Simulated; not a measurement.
## Geometry relaxation, with input and output: C2H11NSi (part 1 of 2)

- system: C2H11NSi
- method: RKS PBE0-D4/def2-TZVP

The geometry is a transition state displaced along its imaginary mode. The reaction was set up to form Si1–H9 and N2–H8 and to break Si1–N2 and H8–H9 (atoms counted from 1 in the order of the input); sticks are drawn by distance alone. Figures and captions count atoms from 1; the log counts them from 0 in places.

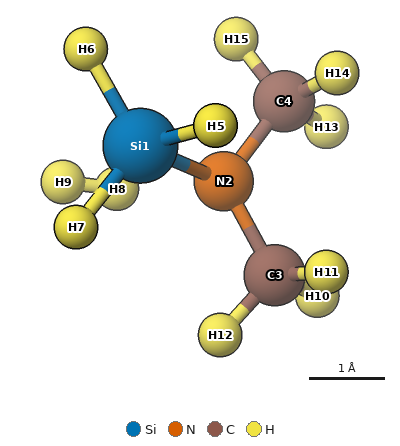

*The starting structure (ball-and-stick view, seen at a tilt; atoms are numbered from 1 in the order of the input).*

Bond lengths as drawn: C–H 1.10 Å, C–N 1.44 Å, H–H 0.74 Å, H–Si 1.47 to 1.49 Å and N–Si 1.80 Å.

The input
```yaml
crystal:
  periodic: [false, false, false]
  atoms:
    - {symbol: Si, position_ang: [0.689359, 1.215051, 0.587807]}
    - {symbol: N, position_ang: [-0.050204, -0.295337, -0.054099]}
    - {symbol: C, position_ang: [0.117375, -0.503681, -1.469162]}
    - {symbol: C, position_ang: [-1.356427, -0.604788, 0.467445]}
    - {symbol: H, position_ang: [-0.210158, 2.195023, -0.046795]}
    - {symbol: H, position_ang: [0.542298, 1.446178, 2.056815]}
    - {symbol: H, position_ang: [2.052488, 1.548267, 0.075133]}
    - {symbol: H, position_ang: [1.134071, -0.733301, 0.826922]}
    - {symbol: H, position_ang: [1.686589, -0.490288, 1.260283]}
    - {symbol: H, position_ang: [-0.260401, -1.488824, -1.763003]}
    - {symbol: H, position_ang: [-0.411281, 0.258454, -2.052593]}
    - {symbol: H, position_ang: [1.181073, -0.465315, -1.731705]}
    - {symbol: H, position_ang: [-1.691002, -1.586716, 0.116584]}
    - {symbol: H, position_ang: [-2.097441, 0.142754, 0.163457]}
    - {symbol: H, position_ang: [-1.326340, -0.637376, 1.562712]}
basis:
  gaussian: {orbitals: def2-TZVP}
hamiltonian: {xc: pbe0, dispersion: d4}
relax: {f_tol: 0.005, max_steps: 200}
```

Run on 8 threads of Arm Neoverse V1, 23 GiB of memory available, shared host.

Run as:
```bash
dft run in.yaml --threads 8 --pin off --events-out ev --progress --plain --max-ram 19148MiB
```

What the program printed
```
Functional definition: PBE0
  name "PBE0"
  cite "Adamo & Barone, J. Chem. Phys. 110, 6158 (1999) doi:10.1063/1.478522"
  cite "Perdew, Burke & Ernzerhof, Phys. Rev. Lett. 77, 3865 (1996) doi:10.1103/PhysRevLett.77.3865"
  parent pbe
  parameter a = 0.25
  parameter kappa = 0.804
  parameter beta = 0.06672455060314922
  exchange = (1 - a)*pbe_x(kappa = kappa, mu = beta*pi^2/3) + a*exact_x
  correlation = pbe_c(beta = beta)
1267 factors; their error is unknown
mean field evaluation 1: about -11604.7783 eV, gradient 5.9e1 eV
mean field evaluation 2: about -11593.5270 eV, gradient 9.0e1 eV
mean field evaluation 4: about -11612.6345 eV, gradient 4.7e0 eV
mean field evaluation 8: about -11612.6775 eV, gradient 2.6e-2 eV
mean field evaluation 16: about -11612.7001 eV, gradient 3.8e-5 eV
mean field -11612.70008240 eV, -426.7588566574 hartree, gradient 3.8e-5 eV, S^2 0.000000; 0 other end points of the search recorded, 0 dependent functions left out
the calculation of the forces begins
reference -11612.70011783 eV, -426.7588579592 hartree; 22, 22 occupied and 174, 174 virtual orbitals, 1267 factors
relax step   1: F+E_penalty+E_count = -11612.95815649 eV  Δ(F+E_penalty+E_count) = +0.000e0 eV  max|allowed force component| = 2.363e0 eV/Å  Δτ_max = 0.0000 Å  (27 SCF iters, accepted)
these checks for a lower state are left out or cut short: starts, cluster_reference, orbital_swaps, neighbouring_geometries, increment
1267 factors; their error is unknown
mean field -11613.21381690 eV, -426.7777360519 hartree, gradient 1.0e-5 eV, S^2 0.000000; 0 other end points of the search recorded, 0 dependent functions left out
[... from here on the field's lines of each further geometry are left out, up to the last ...]
relax step   2: F+E_penalty+E_count = -11613.47157363 eV  Δ(F+E_penalty+E_count) = -5.134e-1 eV  max|allowed force component| = 1.081e0 eV/Å  Δτ_max = 0.1949 Å  (30 SCF iters, accepted)
relax step   3: F+E_penalty+E_count = -11613.78851907 eV  Δ(F+E_penalty+E_count) = -3.169e-1 eV  max|allowed force component| = 1.284e0 eV/Å  Δτ_max = 0.1999 Å  (30 SCF iters, accepted)
relax step   4: F+E_penalty+E_count = -11614.05403375 eV  Δ(F+E_penalty+E_count) = -2.655e-1 eV  max|allowed force component| = 8.351e-1 eV/Å  Δτ_max = 0.1988 Å  (30 SCF iters, accepted)
relax step   5: F+E_penalty+E_count = -11614.17508102 eV  Δ(F+E_penalty+E_count) = -1.210e-1 eV  max|allowed force component| = 5.391e-1 eV/Å  Δτ_max = 0.2000 Å  (29 SCF iters, accepted)
relax step   6: F+E_penalty+E_count = -11614.24280162 eV  Δ(F+E_penalty+E_count) = -6.772e-2 eV  max|allowed force component| = 1.657e-1 eV/Å  Δτ_max = 0.1993 Å  (30 SCF iters, accepted)
relax step   7: F+E_penalty+E_count = -11614.27450262 eV  Δ(F+E_penalty+E_count) = -3.170e-2 eV  max|allowed force component| = 1.356e-1 eV/Å  Δτ_max = 0.1997 Å  (29 SCF iters, accepted)
relax step   8: F+E_penalty+E_count = -11614.28390043 eV  Δ(F+E_penalty+E_count) = -9.398e-3 eV  max|allowed force component| = 9.474e-2 eV/Å  Δτ_max = 0.1984 Å  (29 SCF iters, accepted)
relax step   9: F+E_penalty+E_count = -11614.28768983 eV  Δ(F+E_penalty+E_count) = -3.789e-3 eV  max|allowed force component| = 1.918e-1 eV/Å  Δτ_max = 0.0925 Å  (30 SCF iters, accepted)
relax step  10: F+E_penalty+E_count = -11614.29046537 eV  Δ(F+E_penalty+E_count) = -2.776e-3 eV  max|allowed force component| = 1.115e-1 eV/Å  Δτ_max = 0.1331 Å  (31 SCF iters, accepted)
relax step  11: F+E_penalty+E_count = -11614.28924695 eV  Δ(F+E_penalty+E_count) = +1.218e-3 eV  max|allowed force component| = 3.579e-1 eV/Å  Δτ_max = 0.1058 Å  (31 SCF iters, rejected (line search))
relax step  12: F+E_penalty+E_count = -11614.29272883 eV  Δ(F+E_penalty+E_count) = -2.263e-3 eV  max|allowed force component| = 4.594e-2 eV/Å  Δτ_max = 0.0518 Å  (31 SCF iters, accepted)
relax step  13: F+E_penalty+E_count = -11614.29439016 eV  Δ(F+E_penalty+E_count) = -1.661e-3 eV  max|allowed force component| = 1.617e-1 eV/Å  Δτ_max = 0.0988 Å  (30 SCF iters, accepted)
relax step  14: F+E_penalty+E_count = -11614.29614411 eV  Δ(F+E_penalty+E_count) = -1.754e-3 eV  max|allowed force component| = 1.370e-1 eV/Å  Δτ_max = 0.0871 Å  (29 SCF iters, accepted)
relax step  15: F+E_penalty+E_count = -11614.29907868 eV  Δ(F+E_penalty+E_count) = -2.935e-3 eV  max|allowed force component| = 8.944e-2 eV/Å  Δτ_max = 0.1957 Å  (30 SCF iters, accepted)
relax step  16: F+E_penalty+E_count = -11614.30009163 eV  Δ(F+E_penalty+E_count) = -1.013e-3 eV  max|allowed force component| = 2.437e-1 eV/Å  Δτ_max = 0.1925 Å  (30 SCF iters, accepted)
relax step  17: F+E_penalty+E_count = -11614.30254238 eV  Δ(F+E_penalty+E_count) = -2.451e-3 eV  max|allowed force component| = 8.648e-2 eV/Å  Δτ_max = 0.0339 Å  (32 SCF iters, accepted)
relax step  18: F+E_penalty+E_count = -11614.30331448 eV  Δ(F+E_penalty+E_count) = -7.721e-4 eV  max|allowed force component| = 5.357e-2 eV/Å  Δτ_max = 0.0550 Å  (31 SCF iters, accepted)
relax step  19: F+E_penalty+E_count = -11614.30464846 eV  Δ(F+E_penalty+E_count) = -1.334e-3 eV  max|allowed force component| = 1.990e-2 eV/Å  Δτ_max = 0.1176 Å  (30 SCF iters, accepted)
relax step  20: F+E_penalty+E_count = -11614.30382176 eV  Δ(F+E_penalty+E_count) = +8.267e-4 eV  max|allowed force component| = 2.288e-1 eV/Å  Δτ_max = 0.1934 Å  (30 SCF iters, rejected (line search))
relax step  21: F+E_penalty+E_count = -11614.30507616 eV  Δ(F+E_penalty+E_count) = -4.277e-4 eV  max|allowed force component| = 1.032e-1 eV/Å  Δτ_max = 0.0937 Å  (31 SCF iters, accepted)
relax step  22: F+E_penalty+E_count = -11614.30541443 eV  Δ(F+E_penalty+E_count) = -3.383e-4 eV  max|allowed force component| = 5.064e-2 eV/Å  Δτ_max = 0.0576 Å  (30 SCF iters, accepted)
relax step  23: F+E_penalty+E_count = -11614.30556390 eV  Δ(F+E_penalty+E_count) = -1.495e-4 eV  max|allowed force component| = 1.300e-2 eV/Å  Δτ_max = 0.0160 Å  (32 SCF iters, accepted)
relax step  24: F+E_penalty+E_count = -11614.30564577 eV  Δ(F+E_penalty+E_count) = -8.188e-5 eV  max|allowed force component| = 1.244e-2 eV/Å  Δτ_max = 0.0192 Å  (31 SCF iters, accepted)
relax step  25: F+E_penalty+E_count = -11614.30568807 eV  Δ(F+E_penalty+E_count) = -4.230e-5 eV  max|allowed force component| = 5.494e-3 eV/Å  Δτ_max = 0.0110 Å  (32 SCF iters, accepted)
the calculation of the forces begins
reference -11614.06357762 eV, -426.8089641824 hartree; 22, 22 occupied and 174, 174 virtual orbitals, 1267 factors
relax step  26: F+E_penalty+E_count = -11614.30570475 eV  Δ(F+E_penalty+E_count) = -1.668e-5 eV  max|allowed force component| = 1.659e-3 eV/Å  Δτ_max = 0.0079 Å  (32 SCF iters, accepted)
```

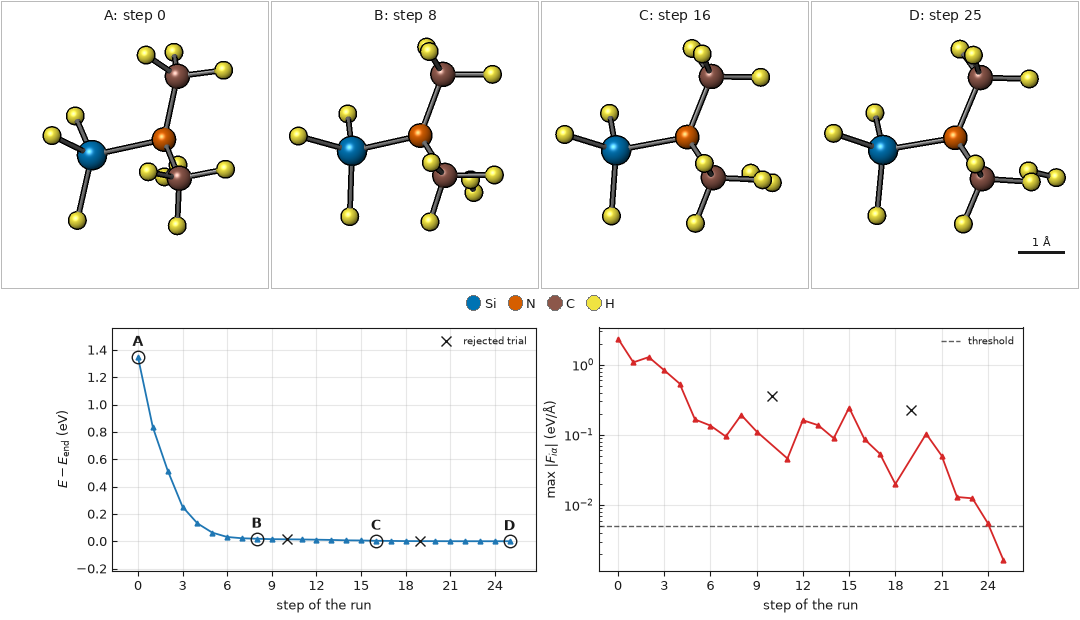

*Frames of the relaxation (ball-and-stick view, seen at a tilt) above the curves, on which the letters mark them (the first geometry is step 0 here and step 1 in the log).*

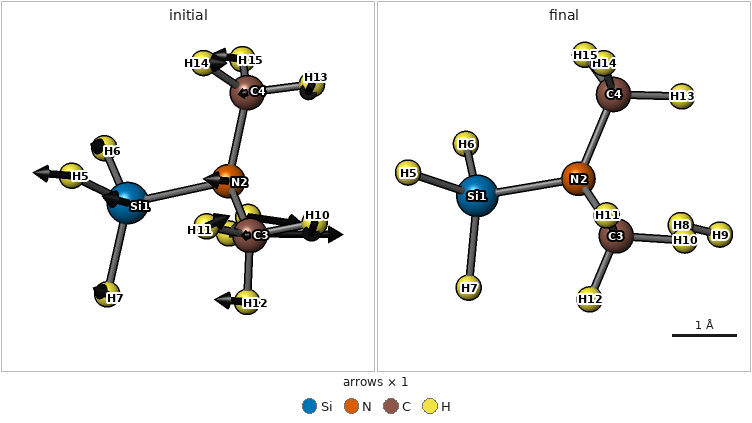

*Before (left) and after (right) the relaxation, at one scale (ball-and-stick view, seen at a tilt). The black arrows give the displacements, at true length.*

Over 25 geometry steps the energy falls by 1.348 eV. Largest force component: 2.4 eV/Å at the start, 0.0017 eV/Å at the end. The line search rejected the trial steps at points 10, 19 (counted from 0) and went back. H9 moves most after the best rigid fit: 1.82 Å. Largest moves by element: H 1.82 Å, Si 0.52 Å, N 0.43 Å, C 0.16 Å. Among the contacts that change: Si1–N2 1.800 → 1.720 Å, Si1–H5 1.474 → 1.497 Å, Si1–H6 1.494 → 1.486 Å, H8–H9 0.743 → 0.749 Å. Among the angles that change: N2–Si1–H5 98.8° → 115.1°, N2–Si1–H6 116.1° → 107.8°, Si1–N2–C3 115.1° → 120.7°. (Atoms are counted from 1 in the order of the input.)

```
1267 factors; their error is unknown
mean field -11614.06353954 eV, -426.8089627829 hartree, gradient 6.0e-6 eV, S^2 0.000000; 1 other end points of the search recorded, 0 dependent functions left out
the calculation of the forces begins
reference -11614.06357762 eV, -426.8089641824 hartree; 22, 22 occupied and 174, 174 virtual orbitals, 1267 factors
Total energy: -11614.30574283 eV, -426.8178635898 hartree
Atom 0 at     0.381049     1.688399     0.377787 Å, force     0.000772    -0.001052     0.000615 eV/Å
Atom 1 at    -0.128773     0.114588    -0.092211 Å, force     0.000681    -0.000895     0.001383 eV/Å
Atom 2 at     0.170002    -0.394189    -1.408981 Å, force    -0.000404     0.001272     0.000921 eV/Å
Atom 3 at    -1.290887    -0.493626     0.509163 Å, force     0.001417     0.001422    -0.001039 eV/Å
Atom 4 at    -0.431629     2.813460    -0.182880 Å, force    -0.000379     0.000342    -0.000257 eV/Å
Atom 5 at     0.293525     1.772081     1.859194 Å, force    -0.000232     0.000075    -0.000632 eV/Å
Atom 6 at     1.779272     1.873351    -0.091223 Å, force    -0.000511    -0.000027    -0.000174 eV/Å
Atom 7 at     1.463479    -1.561825     1.033627 Å, force     0.000781    -0.000629     0.000562 eV/Å
Atom 8 at     1.800913    -2.191763     1.257994 Å, force    -0.000489     0.000831    -0.000330 eV/Å
Atom 9 at     0.330738    -1.478803    -1.371236 Å, force     0.000373    -0.001410    -0.000520 eV/Å
Atom 10 at    -0.638435    -0.203838    -2.130832 Å, force    -0.001303     0.000181    -0.001195 eV/Å
Atom 11 at     1.082949     0.062605    -1.797446 Å, force     0.000887     0.000598     0.000307 eV/Å
Atom 12 at    -1.157536    -1.580105     0.582826 Å, force    -0.000346    -0.001467     0.000402 eV/Å
Atom 13 at    -2.210952    -0.310842    -0.066103 Å, force    -0.001659     0.000161    -0.000897 eV/Å
Atom 14 at    -1.443716    -0.109392     1.520122 Å, force     0.000414     0.000598     0.000854 eV/Å
Dipole moment:    -0.129070    -0.123616    -0.104716 e Å
```

Trajectory as extended XYZ (Å, eV, eV/Å), 26 frames, from step=1 to step=26
```
15
Properties=species:S:1:pos:R:3:forces:R:3 step=1 energy=-11612.95816
Si    0.6894    1.2151    0.5878   -0.6384   0.1797  -0.4706
N    -0.0502   -0.2953   -0.0541   -0.6016   0.4153  -0.4361
C     0.1174   -0.5037   -1.4692   -0.0856   0.1485  -0.0812
C    -1.3564   -0.6048    0.4674   -0.1053   0.1486  -0.0526
H    -0.2102    2.1950   -0.0468   -0.1774   0.5291  -0.1087
H     0.5423    1.4462    2.0568    0.0800  -0.3224  -0.2236
H     2.0525    1.5483    0.0751   -0.1727  -0.3386   0.1126
H     1.1341   -0.7333    0.8269   -0.2862  -0.9228  -0.2679
H     1.6866   -0.4903    1.2603    2.3627   0.0631   1.8060
H    -0.2604   -1.4888   -1.7630   -0.0189   0.0322   0.0534
H    -0.4113    0.2585   -2.0526   -0.0312   0.0020  -0.3084
H     1.1811   -0.4653   -1.7317   -0.0541   0.0217   0.0080
H    -1.6910   -1.5867    0.1166    0.0440   0.0318  -0.0322
H    -2.0974    0.1428    0.1635   -0.3090  -0.0127   0.0497
H    -1.3263   -0.6374    1.5627   -0.0061   0.0246  -0.0483
15
Properties=species:S:1:pos:R:3:forces:R:3 step=2 energy=-11613.47157
Si    0.6413    1.2409    0.5526   -0.5618   0.0201  -0.4259
N    -0.0688   -0.2808   -0.0674   -0.0678   0.7468  -0.0120
C     0.1020   -0.4921   -1.4832    0.0178   0.0088  -0.0526
C    -1.3747   -0.5934    0.4572   -0.0450   0.0047   0.0309
H    -0.2360    2.2671   -0.0629   -0.0412   0.3285  -0.0148
H     0.5396    1.4040    2.0303   -0.0250  -0.2053  -0.1766
H     2.0284    1.5047    0.0768   -0.1646  -0.2141   0.0085
H     1.2202   -0.7432    0.8917    1.0809  -0.2847   0.8088
H     1.8347   -0.5531    1.3703    0.1578  -0.4654   0.0968
H    -0.2682   -1.4835   -1.7634   -0.0267   0.0168   0.0032
H    -0.4209    0.2575   -2.0916   -0.0439  -0.0112  -0.1691
H     1.1680   -0.4575   -1.7362   -0.0675   0.0275  -0.0143
H    -1.6937   -1.5811    0.1094   -0.0052   0.0168  -0.0261
H    -2.1376    0.1398    0.1644   -0.1754  -0.0188   0.0012
H    -1.3344   -0.6293    1.5519   -0.0325   0.0297  -0.0581
15
Properties=species:S:1:pos:R:3:forces:R:3 step=3 energy=-11613.78852
Si    0.5998    1.2951    0.5238   -0.4553  -0.1420  -0.3543
N    -0.0785   -0.2114   -0.0712   -0.0727   0.3320  -0.0376
C     0.0902   -0.4721   -1.4768    0.0558   0.0556  -0.1501
C    -1.3727   -0.5724    0.4454   -0.1320   0.0424   0.0968
H    -0.2541    2.3571   -0.0721    0.0559   0.2921   0.0575
H     0.5117    1.3752    2.0026   -0.0156  -0.0631  -0.0439
H     1.9959    1.4756    0.0554   -0.0426  -0.0643  -0.0079
H     1.3165   -0.9060    0.9564    1.2842   0.3762   0.9992
H     1.9148   -0.6334    1.4272   -0.4373  -0.8041  -0.3754
H    -0.2511   -1.4859   -1.7131   -0.0102   0.0359  -0.0132
H    -0.4629    0.2359   -2.1128   -0.0314  -0.0713  -0.1233
H     1.1499   -0.4121   -1.7456   -0.0324   0.0261  -0.0161
H    -1.6407   -1.5810    0.1124   -0.0173   0.0350  -0.0042
H    -2.1682    0.1191    0.1282   -0.1242  -0.0770  -0.0026
H    -1.3507   -0.5837    1.5401   -0.0250   0.0265  -0.0248
15
Properties=species:S:1:pos:R:3:forces:R:3 step=4 energy=-11614.05403
Si    0.5495    1.3253    0.4869    0.2389   0.0693   0.1871
N    -0.1125   -0.1587   -0.0943   -0.0754  -0.0908  -0.0620
C     0.0733   -0.4596   -1.4915   -0.0005   0.0337  -0.1873
C    -1.3920   -0.5600    0.4338   -0.1823   0.0211   0.0513
H    -0.2458    2.4487   -0.0612   -0.0294   0.3070  -0.0068
H     0.4841    1.3582    1.9841   -0.0408  -0.0081  -0.2717
H     1.9716    1.4590    0.0325   -0.2707  -0.0234   0.0311
H     1.4492   -0.9573    1.0550    0.8351   0.1630   0.6454
H     2.0434   -0.7541    1.5190   -0.4191  -0.4417  -0.3427
H    -0.2477   -1.4868   -1.7012    0.0127   0.0538   0.0093
H    -0.4909    0.2151   -2.1575   -0.0001  -0.1036  -0.0440
H     1.1323   -0.3867   -1.7580   -0.0322   0.0351   0.0016
H    -1.6283   -1.5814    0.1124    0.0098   0.0536   0.0133
H    -2.2177    0.0968    0.1117   -0.0373  -0.1060   0.0045
H    -1.3685   -0.5584    1.5280   -0.0086   0.0368  -0.0292
15
Properties=species:S:1:pos:R:3:forces:R:3 step=5 energy=-11614.17508
Si    0.5278    1.3638    0.4728    0.1655   0.0082   0.0909
N    -0.1499   -0.1026   -0.1196   -0.0302  -0.0868  -0.0288
C     0.0576   -0.4402   -1.5054   -0.0326  -0.0241  -0.1920
C    -1.4109   -0.5409    0.4237   -0.1927  -0.0351   0.0181
H    -0.2270    2.5378   -0.0419    0.0183   0.2105   0.0239
H     0.4628    1.3588    1.9635   -0.0343   0.0208  -0.1305
H     1.9478    1.4595    0.0173   -0.1706   0.0120   0.0131
H     1.5526   -1.1134    1.1254    0.5391   0.2210   0.4229
H     2.1244   -0.8655    1.5746   -0.3312  -0.3528  -0.2711
H    -0.1874   -1.4979   -1.6753    0.0176   0.1090   0.0070
H    -0.5510    0.1638   -2.2038    0.0400  -0.1234   0.0641
H     1.1100   -0.3016   -1.7729   -0.0523   0.0256  -0.0060
H    -1.5869   -1.5938    0.1629    0.0059   0.1084   0.0225
H    -2.2761    0.0456    0.0625    0.0786  -0.1209   0.0133
H    -1.3938   -0.4734    1.5162   -0.0210   0.0276  -0.0472
15
Properties=species:S:1:pos:R:3:forces:R:3 step=6 energy=-11614.24280
Si    0.5027    1.3920    0.4552    0.1129   0.0160   0.0705
N    -0.1721   -0.0773   -0.1349   -0.0028  -0.0284  -0.0021
C     0.0416   -0.4298   -1.5179   -0.0102  -0.0163  -0.0986
C    -1.4281   -0.5307    0.4124   -0.0967  -0.0217   0.0152
H    -0.2126    2.6052   -0.0294   -0.0449   0.1212  -0.0268
H     0.4262    1.3859    1.9405   -0.0018  -0.0162  -0.0317
H     1.9137    1.4855   -0.0084   -0.0432  -0.0190   0.0104
H     1.6666   -1.2098    1.2060    0.1657   0.0820   0.1311
H     2.2388   -1.0085    1.6533   -0.0796  -0.1364  -0.0681
H    -0.1596   -1.4979   -1.6702    0.0259   0.0547   0.0173
H    -0.5994    0.1313   -2.2187    0.0109  -0.0562   0.0250
H     1.0845   -0.2464   -1.7954   -0.0654   0.0090  -0.0046
H    -1.5747   -1.5951    0.1884    0.0208   0.0544   0.0241
H    -2.3021    0.0144    0.0176    0.0306  -0.0553   0.0006
H    -1.4256   -0.4189    1.5014   -0.0223   0.0121  -0.0622
15
Properties=species:S:1:pos:R:3:forces:R:3 step=7 energy=-11614.27450
Si    0.4948    1.4125    0.4497    0.0221   0.0198   0.0216
N    -0.1897   -0.0500   -0.1468   -0.0832  -0.0093  -0.0652
C     0.0176   -0.4150   -1.5299    0.0008  -0.0294  -0.0038
C    -1.4469   -0.5155    0.3934   -0.0022  -0.0285   0.0001
H    -0.2020    2.6503   -0.0187    0.0008   0.0281   0.0012
H     0.4214    1.3856    1.9326   -0.0132   0.0016   0.0156
H     1.9045    1.4845   -0.0109    0.0117   0.0039  -0.0177
H     1.7615   -1.2545    1.2758    0.1356   0.0486   0.1063
H     2.3519   -1.1532    1.7317   -0.1103  -0.0705  -0.0880
H    -0.1073   -1.4988   -1.6519    0.0304   0.0467  -0.0085
H    -0.6850    0.0774   -2.2233    0.0281  -0.0244   0.0513
H     1.0352   -0.1588   -1.8400   -0.0612  -0.0059   0.0003
H    -1.5431   -1.5973    0.2338   -0.0023   0.0443   0.0346
H    -2.3266   -0.0352   -0.0672    0.0585  -0.0224   0.0121
H    -1.4861   -0.3319    1.4715   -0.0154  -0.0024  -0.0599
```

Time and hardware: the PBE0-D4/def2-TZVP run behind this (15 atoms in its input) needed 47 s on 8 threads of Arm Neoverse V1. The machine was shared, and the program was a development build.
